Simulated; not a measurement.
# CaSe: density of states around the gap, and what it means for S

CaSe in the cubic space group Fm3̄m; a = 5.912 Å. Bands from Quantum ESPRESSO (PBE and spin–orbit coupling, 14 × 14 × 14 k-points) were interpolated to a fine mesh. The Boltzmann equation is solved for rigid bands with a constant relaxation time τ.

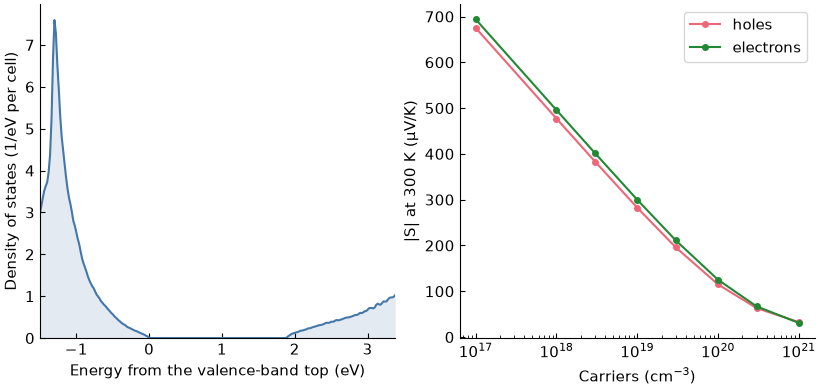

The computed gap is 1.89 eV; gaps from PBE are as a rule too small. Within 0.3 eV of the edges of the gap the cell has 0.044 states below and 0.043 above, both spins counted. The two edges are alike, and so is |S|: 115 µV/K for holes and 125 µV/K for electrons at 10²⁰ cm⁻³.

Wall times in the study that this comes from, which may hold more runs than are used here (CaSe, 2 atoms, cutoff 86 Ry), on shared hosts:

| program | run | level | k-mesh | dense mesh | hardware | runs | wall time |
| --- | --- | --- | --- | --- | --- | --- | --- |
| Quantum ESPRESSO's pw.x | SCF | PBE | 6×6×6 | – | 8 MPI ranks of Arm Neoverse N1 | 7 | 6.2 to 13 s each |
| Quantum ESPRESSO's pw.x | SCF | PBE | 8×8×8 | – | 8 MPI ranks of Arm Neoverse N1 | 1 | 14 s |
| Quantum ESPRESSO's pw.x | states at fixed density | PBE | 20×20×20 | 20×20×20 | 8 MPI ranks of Arm Neoverse N1 | 1 | 72 s |
| Quantum ESPRESSO's pw.x | bands at fixed density | PBE | – | – | 8 MPI ranks of Arm Neoverse N1 | 7 | 2.5 to 30 s each |
| Quantum ESPRESSO's ph.x | phonons by linear response | PBE | 8×8×8 | – | 8 MPI ranks of Arm Neoverse N1 | 1 | 4.3 min |
| Quantum ESPRESSO's dynmat.x | zone-centre modes, IR and Raman | PBE | 8×8×8 | – | 1 thread of Arm Neoverse N1 | 2 | 0.48 to 0.49 s each |
| Quantum ESPRESSO's pw.x | SCF | PBE, spin-orbit | 8×8×8 | – | 8 MPI ranks of Arm Neoverse N1 | 1 | 45 s |
| Quantum ESPRESSO's pw.x | states at fixed density | PBE, spin-orbit | 14×14×14 | 14×14×14 | 8 MPI ranks of Arm Neoverse N1 | 1 | 2.3 min |
| Quantum ESPRESSO's pw.x | bands at fixed density | PBE, spin-orbit | – | – | 8 MPI ranks of Arm Neoverse N1 | 1 | 2.9 min |

Each time is that of one step. Some steps read the files of earlier runs, which need not all be listed here.

[This study's Quantum ESPRESSO runs used version 7.5.]
